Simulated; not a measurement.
# ε₂ of CaF₂: LDA, PBEsol and PBE compared

Fluorite (CaF₂), cubic, space group Fm3̄m (No. 225), a = 5.462 Å. The same cell was run with LDA, PBEsol and PBE on 10 × 10 × 10 k-points with the bands interpolated in between, for independent particles. The plot shows ε₂.

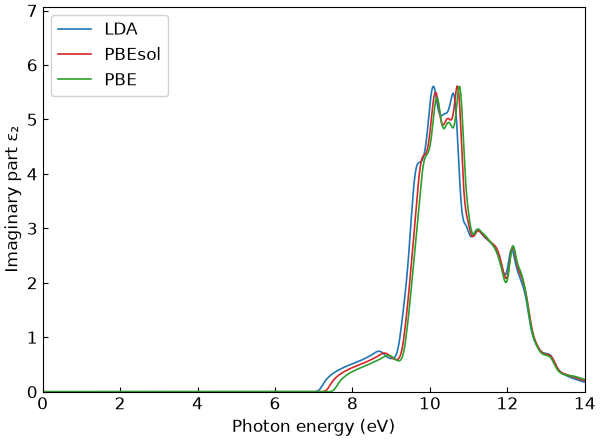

```
functional  smallest vertical gap (eV)    ε∞
       LDA                        7.18  2.44
    PBEsol                        7.37  2.40
       PBE                        7.55  2.37
```

PBE opens the widest vertical gap, 7.55 eV, 0.37 eV more than LDA, and has the lowest ε∞. Moved up by 0.15 eV, the curve of LDA stays within 10 % of the tallest peak from that of PBE. The attraction between electron and hole is left out; with a gap this wide it binds excitons that shape the first part of a measured spectrum. Local fields are left out. With LDA the smallest gap of all, 6.92 eV, is indirect; the weak absorption that sets in there needs phonons and is missing here. All of these functionals as a rule give too small a gap.

Values given without a source come from calculations.

Run times and hardware (SCF, optical response and bands, CaF2, 3 atoms, k-mesh 7×7×7, cutoff 420 eV, dense mesh 10×10×10), all on 4 threads of Arm Neoverse V2, shared host:

| level | wall time |
| --- | --- |
| PBEsol | 6.8 s |
| LDA | 6.8 s |
| PBE | 5.2 s |
